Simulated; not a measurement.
**Single-point calculation of C$_{2}$HBO**

The run: single-point calculation of C$_{2}$HBO. Method and program: RKS r2SCAN-D4/def2-TZVPP.

The geometry comes from this level: PBE0-D4/def2-TZVP.

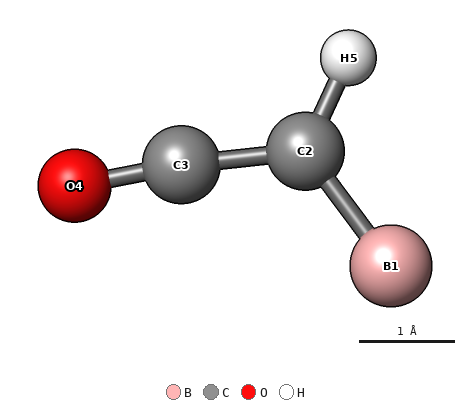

Fig. 1: The input geometry (ball-and-stick view, seen on its broad side; atoms are numbered from 1 in the order of the input). Bond lengths as drawn: B–C 1.52 Å, C–C 1.32 Å, C–H 1.09 Å and C–O 1.15 Å.

The input
```yaml
crystal:
  periodic: [false, false, false]
  atoms:
    - {symbol: B, position_ang: [-0.402157, 0.706445, -0.464993]}
    - {symbol: C, position_ang: [-0.016278, -0.309555, 0.601468]}
    - {symbol: C, position_ang: [0.907354, -1.217897, 0.364412]}
    - {symbol: O, position_ang: [1.721257, -1.970231, 0.067445]}
    - {symbol: H, position_ang: [-0.516474, -0.273560, 1.564165]}
basis:
  gaussian: {orbitals: def2-TZVPP}
hamiltonian: {xc: r2scan, dispersion: d4}
```

Hardware: 2 threads of Intel Xeon @ 3.00GHz, 11 GiB of memory available, shared host.

Command:
```bash
dft run in.yaml --threads 2 --pin off --events-out ev --progress --plain --max-ram 4352MiB
```

What the program printed
```
Functional definition: r2SCAN
  name "r2SCAN"
  cite "Furness, Kaplan, Ning, Perdew & Sun, J. Phys. Chem. Lett. 11, 8208 (2020) doi:10.1021/acs.jpclett.0c02405"
  cite "Furness, Kaplan, Ning, Perdew & Sun, J. Phys. Chem. Lett. 11, 9248 (2020) doi:10.1021/acs.jpclett.0c03077"
  parent r2scan
  parameter k0 = 0.174
  parameter k1 = 0.065
  parameter a1 = 4.9479
  exchange = r2scan_x(k0 = k0, k1 = k1, a1 = a1)
  correlation = r2scan_c
739 factors; their error is unknown
mean field evaluation 1: about -4802.5626 eV, gradient 5.5e1 eV
mean field evaluation 2: about -4797.0633 eV, gradient 6.8e1 eV
mean field evaluation 4: about -4808.3120 eV, gradient 1.3e1 eV
mean field evaluation 8: about -4808.7277 eV, gradient 1.3e-1 eV
mean field evaluation 16: about -4808.7260 eV, gradient 4.8e-4 eV
mean field -4808.72596445 eV, -176.7174197220 hartree, gradient 6.3e-5 eV, S^2 0.000000; 0 other end points of the search recorded, 0 dependent functions left out
reference -4808.72597412 eV, -176.7174200772 hartree; 13, 13 occupied and 125, 125 virtual orbitals, 739 factors
Total energy: -4808.74581867 eV, -176.7181493512 hartree
```

Results in brief

- outcome: converged
- total energy: −4808.7458 eV
- mean-field energy: −4808.7260 eV
- dispersion energy: −0.0198 eV
- SCF solution under orbital rotations: stable
- wall time: 1.6 s (CPU time 2.9 s)
- peak memory: 0.16 GiB
